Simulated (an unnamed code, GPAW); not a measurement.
## PbO2 (model structure): what the settings do to the optical spectrum

How far do the settings move the optical read-outs of PbO2 (model structure)? The structure is a model built here, which may or may not match a known phase. The cell is first relaxed with the unnamed code.

Calculated with GPAW 26.7.0; DFT, PBE, plane-wave PAW (GPAW data sets), scalar-relativistic, RPA, optical limit.

**1. Starting point**

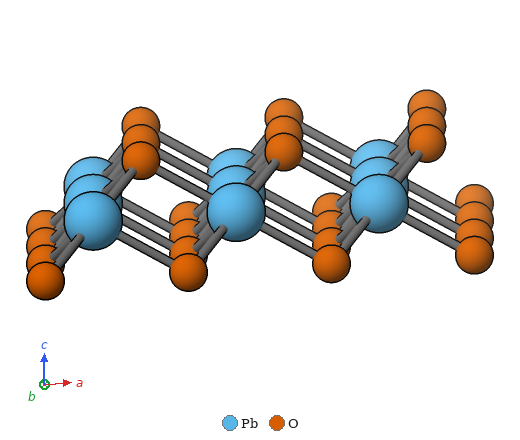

The cell as given, nearly edge on (lead blue, oxygen orange). 3×3×1 cells are drawn. Bonds to atoms that aren't drawn are left out. Some periodic images of atoms are drawn too.

The cell holds 3 atoms: 1 Pb and 2 O. Its edges and angles: a = 3.309 Å, b = 3.309 Å, c = 27.956 Å, α = 90.0°, β = 90.0°, γ = 60.0°. All Sn replaced by Pb in a single layer of SnO2. Vacuum lies along c. The height across the vacuum is the one that the program set for its solve, not the one typed.

**2. Relaxation**

Spectra hang on bond lengths, so the cell is first brought to its minimum.

This step: DFT, PBE, plane-wave PAW, default files, scalar-relativistic, relaxation (unnamed code).

Contents of input.yaml:

```yaml
crystal:
  lattice:
    - [3.3093720308, -2.9e-09, 0.0]
    - [1.6546860179, 2.8660002478, 0.0]
    - [0.0, 0.0, 18.03074667]
  atoms:
    - { symbol: Pb, position: [0.3333333333, 0.3333333333, 0.5] }
    - { symbol: O, position: [0.0, 0.0, 0.44237743] }
    - { symbol: O, position: [0.6666666667, 0.6666666667, 0.55762257] }
  periodic: [true, true, false]
kpoints:
  mp_grid: { grid: [8, 8, 1] }
scf:
  occupations: { method: fermi_dirac, width: 0.05 }
hamiltonian:
  xc: pbe
output:
  forces: true
  stress: true
relax:
  f_tol: 0.02
  max_steps: 50
  cell: {}
```

The run is started by

```console
> dft run input.yaml --threads 1 --pin off --max-ram 4096MiB --backend cpu --events-out ev --progress --plain --runs-dir out
```

Numbers of over 12 decimals in the logs are rounded to 6 here.

Output:

```text
[...]
F+E_penalty+E_count = -13038.43642456 eV   max|allowed force component| = 3.981e-4 eV/Å   (the final SCF, on the basis selected at the relaxed cell)
  cell:  # Å, volume = 282.0621 Å³
    - [3.413267, -2.9842106686830684e-9, 0]
    - [1.706633, 2.955976, 0]
    - [0, 0, 27.955912]
  atoms:
    - { symbol: Pb, position: [0.333333, 0.333333, 0.322485] }
    - { symbol: O, position: [4.444805133485256e-19, 0, 0.284500] }
    - { symbol: O, position: [0.666667, 0.666667, 0.360471] }
[key lines of the parts left out:]
SCF converged after 5 iterations
Free energy (F): -13038.436425 eV
Fermi energy:    -7.365865 eV
P = ½ c Tr σ = 0.0266 N/m
```

The job ended after 21 s (1 thread of Arm Neoverse V1, shared host; peak memory 0.44 GiB).

With the open boundary the program solves in a cell lengthened to 28.0 Å along the normal; volumes below are of that cell.

Step by step:

```csv
step,energy less that of the first step (eV),largest force component (eV/Å),volume (Å³)
1,0.0000,0.8318,265.15
2,-0.1234,0.0346,279.37
3,-0.1233,0.0228,281.21
4,-0.1234,0.0028,281.12
5*,-0.1357,0.0017,281.12
6,-0.1355,0.0004,282.06
7*,-0.1359,0.0004,282.06
```

Relaxation steps marked * repeat the geometry before them on a plane-wave basis chosen anew for their cell, so energy and pressure can jump there.

Forces are held to the 12 operations that the run works with; a distortion that breaks them can't arise in this run.

```csv
cell as run,before,after,change
a (Å),3.309,3.413,+3.1 %
b (Å),3.309,3.413,+3.1 %
```

The atoms that moved most (Å, along periodic axes as changes of fractional coordinates times the final cell, across vacuum about the mean position):

```csv
atom,dx,dy,dz,length
O3,0.000,0.000,0.023,0.023
O2,0.000,0.000,-0.023,0.023
```

The relaxed structure:

```
Pb O
1.0
     3.41327    0.00000    0.00000
     1.70663    2.95598    0.00000
     0.00000    0.00000   27.95591
Pb O
1 2
Cartesian
  1.7066 0.9853 9.0154
  0.0000 0.0000 7.9534
  3.4133 1.9707 10.0773
```

The relaxation ends with a largest force component of 4.0e-4 eV/Å.

**3. Ground state**

First the ground state: is it a metal or has it a gap?

This step: DFT, PBE, plane-wave PAW (GPAW data sets), scalar-relativistic, ground state (GPAW 26.7.0).

The cell differs from the one that the last finished run ended in (c 27.956 → 18.031 Å).

Contents of gs.py:

```python
from ase import Atoms
from ase.dft.bandgap import bandgap
from gpaw import GPAW, PW, FermiDirac

atoms = Atoms(['Pb', 'O', 'O'],
              cell=[[3.413266840195, -0.000000003001, 0.000000000000],
                    [1.706633422697, 2.955975792004, 0.000000000000],
                    [0.000000000000, 0.000000000000, 18.030746670000]],
              scaled_positions=[[0.333333333333, 0.333333333333, 0.500000000000],
                                [0.000000000000, 1.000000000000, 0.441104703700],
                                [0.666666666667, 0.666666666667, 0.558895296300]],
              pbc=[True, True, False])
atoms.calc = GPAW(mode=PW(450), xc='PBE', kpts={'size': (8, 8, 1), 'gamma': True},
                  occupations=FermiDirac(0.05), maxiter=150, txt='gs.txt')
print('energy (eV)', atoms.get_potential_energy())
print('Fermi level (eV)', atoms.calc.get_fermi_level())
print('valence electrons', atoms.calc.get_number_of_electrons())
print('gap (eV)', bandgap(atoms.calc, output=None)[0])
print('direct gap (eV)', bandgap(atoms.calc, direct=True, output=None)[0])
atoms.calc.write('gs.gpw')
```

The run is started by

```console
> OMP_NUM_THREADS=1 python gs.py
```

Output:

```text
__  _  _
 | _ |_)|_||  |
 |__||  | ||/\| - 26.7.0

Versions:
  Python: 3.12.14
  ASE:    3.29.0
  Numpy:  2.5.5
  Scipy:  1.18.1
  Libxc:  7.0.0

Input parameters:
  mode=PW(ecut=450.000000),
  kpts=MonkhorstPack(size=(8, 8, 1), gamma=True),
  maxiter=150,
  occupations=Occupations(name='fermi-dirac', width=0.05, fixmagmom=False),
  xc=XC(name='PBE')

Diagonalizing LCAO Hamiltonian
Converting LCAO to pw mode

[...]
|         15 |         2.832 |     0.000 |
|         16 |         4.581 |     0.000 |

Gap: 1.281 eV
Transition (v -> c):
  (s=0, k=7, n=12, [0.50, 0.25, 0.00]) -> (s=0, k=0, n=13, [0.00, 0.00, 0.00])
Direct/indirect transitions are different
Direct gap: 1.617 eV
Transition at: (s=0, k=0, n=12, [0.00, 0.00, 0.00])
vacuum-level: 3.000  # V

--- standard output ---
energy (eV) -14.621259
Fermi level (eV) -4.366525
valence electrons 26.0
gap (eV) 1.280649
direct gap (eV) 1.617351
[key lines of the parts left out:]
Converged in 10 steps
Free energy:     -14.621259
dipole moment: (-17.738221, -10.241167, 0.000018)  # |e|*Ang
```

Numbers from this step:

- energy: -14.62 eV
- Fermi energy: -4.367 eV
- gap on the k-mesh: 1.281 eV
- direct gap on the mesh: 1.617 eV
- electrons: 26

There is a gap, 1.28 eV on this mesh (points off the mesh can give less), so no carriers' term is needed.

**4. Bands for the response**

The response needs many more empty bands than the density does.

This step: DFT, PBE, plane-wave PAW (GPAW data sets), scalar-relativistic, bands at fixed density (GPAW 26.7.0).

Contents of nscf.py:

```python
from ase.dft.bandgap import bandgap
from gpaw import GPAW, FermiDirac

calc = GPAW('gs.gpw').fixed_density(kpts={'size': (24, 24, 1), 'gamma': True}, nbands=53, convergence={'bands': 47},
                                    occupations=FermiDirac(0.001), txt='nscf.txt')
print('gap (eV)', bandgap(calc, output=None)[0])
print('direct gap (eV)', bandgap(calc, direct=True, output=None)[0])
print('top band over the Fermi level (eV)', min(calc.get_eigenvalues(kpt=k)[46] for k in range(len(calc.get_ibz_k_points()))) - calc.get_fermi_level())
calc.write('full.gpw', mode='all')
```

The run is started by

```console
> OMP_NUM_THREADS=1 python nscf.py
```

Output:

```text
Diagonalizing LCAO Hamiltonian
Converting LCAO to pw mode
convergence criteria:
- Maximum integral of absolute [eigenst]ate change: 4e-08 eV^2 / valence electron
maximum number of iterations: 150

SCF iterations
|iter     |      energy | eigst |  dens |
|iter:   1||             | +3.49 |       |
|iter:   2||             | +2.12 |       |
|iter:   3||             | +1.25 |       |
[...]
|iter:  15||             | -6.92 |       |
|iter:  16||             | -7.39 |       |
|iter:  17||             | -7.77c|       |
SCF steps: 17
  __  _  _
 | _ |_)|_||  |
 |__||  | ||/\| - 26.7.0

Versions:
  Python: 3.12.14
  ASE:    3.29.0
  Numpy:  2.5.5
  Scipy:  1.18.1
  Libxc:  7.0.0

Input parameters:
  mode=PW(ecut=450.000000),
  convergence={'bands': 47},
  gpts=array([18, 18, 90]),
  kpts=MonkhorstPack(size=(24, 24, 1), gamma=True),
  maxiter=150,
  nbands=53,
  occupations=Occupations(name='fermi-dirac', width=0.001, fixmagmom=False),
  parallel={},
  xc=XC(name='PBE')

--- standard output ---
gap (eV) 1.275421
direct gap (eV) 1.617351
top band over the Fermi level (eV) 21.857958
```

Numbers from this step:

- gap on the k-mesh: 1.275 eV

**5. Dielectric function, RPA**

Transitions between filled and empty bands, summed over the zone, give the optical response, so mesh, band count and broadening shape it.

The induced potential is part of this response.

This step: DFT, PBE, plane-wave PAW (GPAW data sets), scalar-relativistic, RPA, optical limit (GPAW 26.7.0).

Contents of df.py:

```python
from gpaw.response.df import DielectricFunction

df = DielectricFunction('full.gpw', frequencies={'type': 'nonlinear', 'domega0': 0.03, 'omega2': 8},
                        ecut=50,
                        eta=0.2,
                        nbands=47,
                        truncation='2D',
                        txt='df.txt')
for direction in ['x', 'z']:
    df.get_polarizability(xc='RPA', direction=direction, filename=f'df_{direction}.csv')
```

The run is started by

```console
> OMP_NUM_THREADS=1 python df.py
```

Output:

```text
Using integrator: PointIntegrator
NonLinearFrequencyDescriptor(from 0.000 to 43.235 eV, 446 points)
Nonperiodic BCs:  [False False  True]
Using integrator: PointIntegrator
NonLinearFrequencyDescriptor(from 0.000 to 43.235 eV, 446 points)
Nonperiodic BCs:  [False False  True]

Calculating chi0 body with:
    Ground state adapter containing:
    Number of spins: 1
    Number of kpoints: 576
    Number of irreducible kpoints: 61
    Number of completely occupied states: 13
    Number of partially occupied states: 13

    Linear response parametrization:
    q_c: [0.0, 0.0, 0.0]
[...]
Calculating chi0 optical extensions with:
    Ground state adapter containing:
    Number of spins: 1
    Number of kpoints: 576
    Number of irreducible kpoints: 61
    Number of completely occupied states: 13
    Number of partially occupied states: 13

    Linear response parametrization:
    Number of frequency points: 446
    Planewave cutoff: 50.0
    Number of bands: 47
    Number of planewaves: 123
    Broadening (eta): 0.2
Integrating chi0 head and wings.

Symmetries of q_c:
    Direct symmetries (Uq -> q): 6
    Indirect symmetries (TUq -> q): 6
In total 12 allowed symmetries.

61 groups of equivalent kpoints. 89.409722% reduction.

Integral kind: spectral function wings
```

This step gave:

| Item | Value |
| --- | --- |
| static polarisability along x | 2.013 Å |
| strongest absorbance peak | 6.850 eV |
| peak absorbance | 15.23 % |

The absorbance of the free sheet, E ∥ x has structure finer than the step of the table below, so its rows give means over 2 eV, whole bins alone (the curve runs from 0 to 21.8 eV). Peaks (eV: height): 6.9: 15.2, 11.3: 7.20.

Values under the direct gap are tails of Lorentzian lines. Table of absorbance of the free sheet, E ∥ x by photon energy; means over each step:

```csv
photon energy (eV),"absorbance of the free sheet, E ∥ x (%)"
2,1.18
4,3.63
6,9.08
8,5.42
10,4.17
12,5.55
14,4.84
16,3.33
18,3.55
20,3.25
```

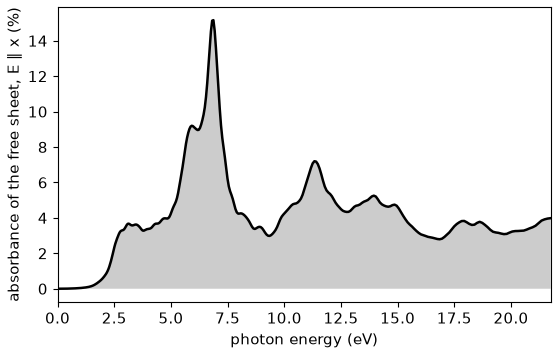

Absorbance of the free sheet, E ∥ x against photon energy.

**6. Fewer bands**

Against step 5, at the same geometry, the band count changes.

How many empty bands does the window need?

df.py, as its differences from that of step 5:

```diff
@@ -5,6 +5,6 @@
                         eta=0.2,
-                        nbands=47,
+                        nbands=24,
                         truncation='2D',
                         txt='df.txt')
-for direction in ['x', 'z']:
+for direction in ['x']:
     df.get_polarizability(xc='RPA', direction=direction, filename=f'df_{direction}.csv')
```

The run is started by

```console
> OMP_NUM_THREADS=1 python df.py
```

Output:

```text
Using integrator: PointIntegrator
NonLinearFrequencyDescriptor(from 0.000 to 32.324 eV, 404 points)
Nonperiodic BCs:  [False False  True]
Using integrator: PointIntegrator
NonLinearFrequencyDescriptor(from 0.000 to 32.324 eV, 404 points)
Nonperiodic BCs:  [False False  True]

Calculating chi0 body with:
    Ground state adapter containing:
    Number of spins: 1
    Number of kpoints: 576
    Number of irreducible kpoints: 61
    Number of completely occupied states: 13
    Number of partially occupied states: 13

    Linear response parametrization:
    q_c: [0.0, 0.0, 0.0]
[...]
Calculating chi0 optical extensions with:
    Ground state adapter containing:
    Number of spins: 1
    Number of kpoints: 576
    Number of irreducible kpoints: 61
    Number of completely occupied states: 13
    Number of partially occupied states: 13

    Linear response parametrization:
    Number of frequency points: 404
    Planewave cutoff: 50.0
    Number of bands: 24
    Number of planewaves: 123
    Broadening (eta): 0.2
Integrating chi0 head and wings.

Symmetries of q_c:
    Direct symmetries (Uq -> q): 6
    Indirect symmetries (TUq -> q): 6
In total 12 allowed symmetries.

61 groups of equivalent kpoints. 89.409722% reduction.

Integral kind: spectral function wings
```

Numbers from this step:

```
static polarisability along x : 1.954 Å
```

The runs together. Table of absorbance of the free sheet by photon energy; read off at these points:

```csv
photon energy (eV),base run (%),fewer bands (%)
0.0,0,0
1.0,0.0396,0.0396
2.0,0.603,0.602
3.0,3.49,3.49
4.0,3.37,3.38
5.0,4.25,4.26
6.0,9.15,-
6.9,14.9,-
7.0,13.3,-
8.0,4.24,-
9.0,3.44,-
10.0,4.24,-
11.0,6.11,-
11.3,7.15,-
12.0,5.37,-
13.0,4.51,-
14.0,5.23,-
15.0,4.62,-
16.0,3.09,-
17.0,2.86,-
18.0,3.79,-
19.0,3.44,-
20.0,3.20,-
21.0,3.50,-
```

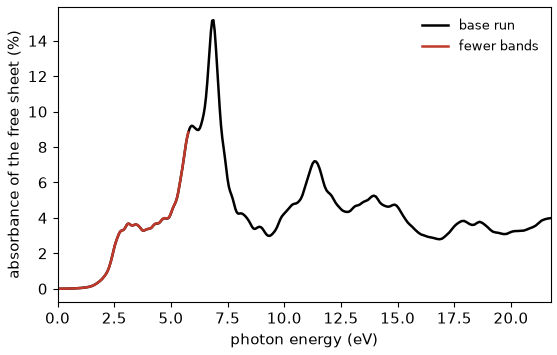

Absorbance of the free sheet, plotted against photon energy.

The static polarisability goes from 2.01 to 1.95 Å.

**7. Tetrahedron sum**

Another way to do the sum over the zone.

df.py, as its differences from that of step 6:

```diff
@@ -5,4 +5,5 @@
                         eta=0.2,
-                        nbands=24,
+                        nbands=47,
                         truncation='2D',
+                        integrationmode='tetrahedron integration',
                         txt='df.txt')
```

The run is started by

```console
> OMP_NUM_THREADS=1 python df.py
```

Output:

```text
Using integrator: TetrahedronIntegrator
NonLinearFrequencyDescriptor(from 0.000 to 43.235 eV, 446 points)
Nonperiodic BCs:  [False False  True]
Using integrator: TetrahedronIntegrator
NonLinearFrequencyDescriptor(from 0.000 to 43.235 eV, 446 points)
Nonperiodic BCs:  [False False  True]

Calculating chi0 body with:
    Ground state adapter containing:
    Number of spins: 1
    Number of kpoints: 576
    Number of irreducible kpoints: 61
    Number of completely occupied states: 13
    Number of partially occupied states: 13

    Linear response parametrization:
[...]
61 groups of equivalent kpoints. 89.409722% reduction.

Calculating chi0 optical extensions with:
    Ground state adapter containing:
    Number of spins: 1
    Number of kpoints: 576
    Number of irreducible kpoints: 61
    Number of completely occupied states: 13
    Number of partially occupied states: 13

    Linear response parametrization:
    Number of frequency points: 446
    Planewave cutoff: 50.0
    Number of bands: 47
    Number of planewaves: 123
    Broadening (eta): 0.2
Integrating chi0 head and wings.

Symmetries of q_c:
    Direct symmetries (Uq -> q): 6
    Indirect symmetries (TUq -> q): 6
In total 12 allowed symmetries.

61 groups of equivalent kpoints. 89.409722% reduction.
```

Read-outs, printed or worked out from the files:

| Item | Value |
| --- | --- |
| static polarisability along x | 2.146 Å |
| strongest absorbance peak | 6.893 eV |
| peak absorbance | 13.50 % |

The tetrahedron sum gives smoother curves; where it departs from the point sum, at least one of the two isn't converged on this mesh.

The absorbance of the free sheet has structure finer than the step of the table below, so its rows give means over 1 eV, whole bins alone (the curve runs from 0 to 21.8 eV). Peaks (eV: height): base run 6.9: 15.2, 11.3: 7.20; tetrahedron sum 6.9: 13.5, 11.3: 7.95.

The runs together. The absorbance of the free sheet by photon energy; means over each step:

```csv
photon energy (eV),base run (%),tetrahedron sum (%)
1,0.0511,0.0499
2,0.797,0.711
3,3.34,3.68
4,3.48,4.47
5,4.60,5.32
6,8.86,9.41
7,11.3,10.9
8,4.53,4.79
9,3.30,3.22
10,4.13,4.04
11,6.06,6.74
12,5.47,5.61
13,4.55,4.66
14,4.99,4.95
15,4.40,4.15
16,3.17,3.06
17,3.00,3.11
18,3.70,3.57
19,3.45,3.82
20,3.19,3.37
21,3.55,3.52
```

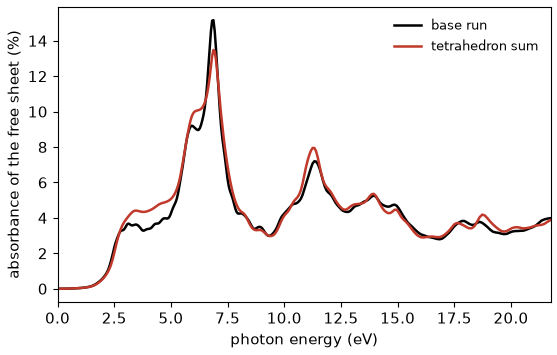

Absorbance of the free sheet against photon energy.

The static polarisability goes from 2.01 to 2.15 Å and the strongest peak goes from 6.85 to 6.89 eV.

**8. Local-field cutoff, 100 eV**

Local fields come from the short-wavelength part of the response; the cutoff sets how many plane waves describe it.

Contents of df.py:

```python
from gpaw.response.df import DielectricFunction

df = DielectricFunction('full.gpw', frequencies={'type': 'nonlinear', 'domega0': 0.03, 'omega2': 8},
                        ecut=100,
                        eta=0.2,
                        nbands=47,
                        truncation='2D',
                        txt='df.txt')
for direction in ['z']:
    df.get_polarizability(xc='RPA', direction=direction, filename=f'df_{direction}.csv')
```

The run is started by

```console
> OMP_NUM_THREADS=1 python df.py
```

Output:

```text
Using integrator: PointIntegrator
NonLinearFrequencyDescriptor(from 0.000 to 43.235 eV, 446 points)
Nonperiodic BCs:  [False False  True]
Using integrator: PointIntegrator
NonLinearFrequencyDescriptor(from 0.000 to 43.235 eV, 446 points)
Nonperiodic BCs:  [False False  True]

Calculating chi0 body with:
    Ground state adapter containing:
    Number of spins: 1
    Number of kpoints: 576
    Number of irreducible kpoints: 61
    Number of completely occupied states: 13
    Number of partially occupied states: 13

    Linear response parametrization:
    q_c: [0.0, 0.0, 0.0]
[...]
Calculating chi0 optical extensions with:
    Ground state adapter containing:
    Number of spins: 1
    Number of kpoints: 576
    Number of irreducible kpoints: 61
    Number of completely occupied states: 13
    Number of partially occupied states: 13

    Linear response parametrization:
    Number of frequency points: 446
    Planewave cutoff: 100.0
    Number of bands: 47
    Number of planewaves: 419
    Broadening (eta): 0.2
Integrating chi0 head and wings.

Symmetries of q_c:
    Direct symmetries (Uq -> q): 6
    Indirect symmetries (TUq -> q): 6
In total 12 allowed symmetries.

61 groups of equivalent kpoints. 89.409722% reduction.

Integral kind: spectral function wings
```

The Im polarisability per area has structure finer than the step of the table below, so its rows give means over 1 eV, whole bins alone (the curve runs from 0 to 21.8 eV). Peaks (eV: height): base run 16.7: 0.321, 18.3: 0.328; local-field cutoff, 100 eV 16.7: 0.315, 18.3: 0.325.

The runs together. The Im polarisability per area by photon energy; means over each step:

```csv
photon energy (eV),base run (Å),"local-field cutoff, 100 eV (Å)"
1,0.00143,0.00134
2,0.0112,0.0103
3,0.0229,0.0210
4,0.0151,0.0158
5,0.0137,0.0133
6,0.0136,0.0130
7,0.0393,0.0364
8,0.0806,0.0776
9,0.0936,0.0958
10,0.0828,0.0842
11,0.0777,0.0788
12,0.102,0.104
13,0.106,0.108
14,0.0964,0.0960
15,0.136,0.133
16,0.245,0.237
17,0.285,0.282
18,0.275,0.272
19,0.301,0.299
20,0.302,0.299
21,0.289,0.285
```

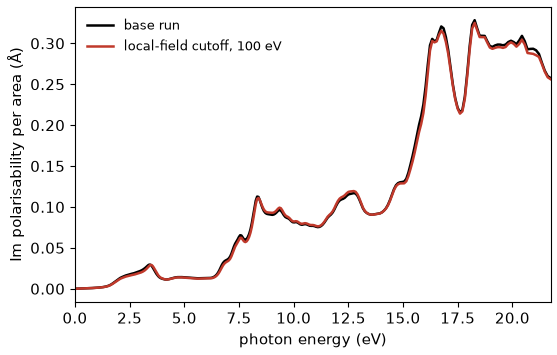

Im polarisability per area, plotted against photon energy.

(Continued in part 2 of 2.)

[Machine, clock and banner lines and Python warnings are left out of the logs.]

[Logs are printed without paths, hosts, clocks, repeated set-up lines and the standing remarks that a program may print on its own settings, such as how far it seeks lower states.]

[Hosts, paths, dates, database ids (printed as entryN), source tags and the programs' standing remarks are cut or masked in the printed files.]
